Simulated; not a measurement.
```
CELL_PARAMETERS angstrom
4.38600 0.00000 0.00000
-2.19300 3.79839 0.00000
0.00000 0.00000 30.49700
ATOMIC_POSITIONS crystal
Bi 0.33333 0.66667 0.26667
Bi 0.00000 0.00000 0.60000
Bi 0.66667 0.33333 0.93333
Bi 0.33333 0.66667 0.06667
Bi 0.00000 0.00000 0.40000
Bi 0.66667 0.33333 0.73333
Te 0.66667 0.33333 0.12383
Te 0.33333 0.66667 0.45717
Te 0.00000 0.00000 0.79050
Te 0.00000 0.00000 0.20950
Te 0.66667 0.33333 0.54283
Te 0.33333 0.66667 0.87617
Te 0.00000 0.00000 0.00000
Te 0.66667 0.33333 0.33333
Te 0.33333 0.66667 0.66667
```

Space group R-3m.

These are results of Kohn-Sham DFT of a periodic cell, BLYP with D4, built-in PAW, not measurements.

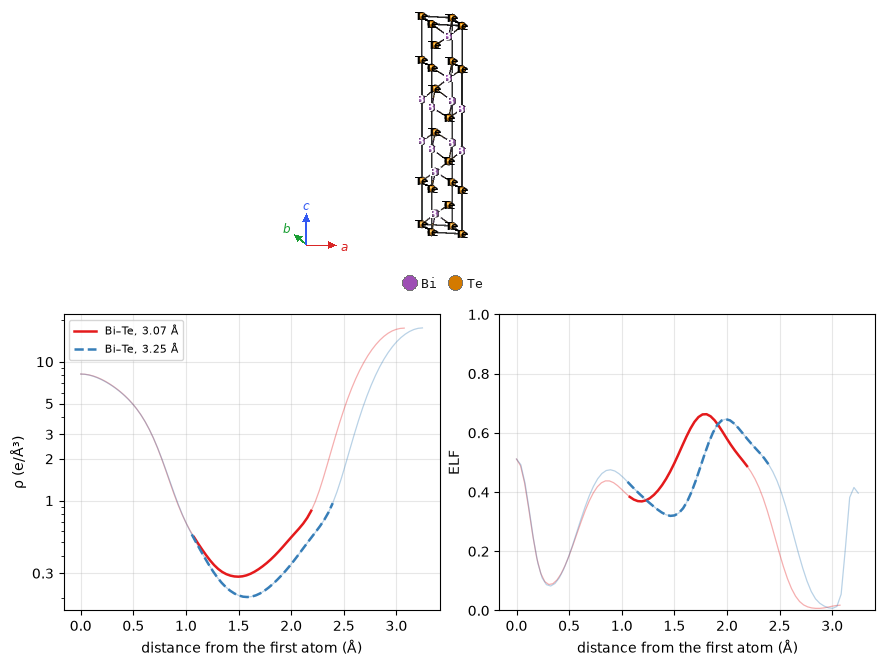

Bi2Te3. Valence charge density (pseudo) and ELF along straight lines between neighbouring atoms. Thin, pale parts lie inside the atomic spheres. The structure is drawn too.

In a PAW calculation such maps are meaningful between the atoms, not at the nuclei.

### Compare the contacts.

Bi–Te (3.07 Å): ρ is about 0.29 e/Å³ halfway; the ELF peaks at about 0.65 in the valence shell of Te, 1.3 Å from its nucleus, and drops to about 0.35 between the two atoms.
Bi–Te (3.25 Å): ρ is about 0.2 e/Å³ halfway; the ELF peaks at about 0.65 in the valence shell of Te, 1.3 Å from its nucleus, and drops to about 0.30 between the two atoms.

Time and hardware: the BLYP+D4 single point behind this (5 atoms in its input) took 31 s of wall time on 2 threads of Intel Xeon at 2.5 GHz (Skylake/Cascade Lake), with a peak memory of 0.61 GiB. Command: `dft run input.yaml --threads 2 --pin off --max-ram 5120MiB --backend cpu --events-out ev --progress --plain --runs-dir out`. The host was shared, so the time is rough. The program was a development build.
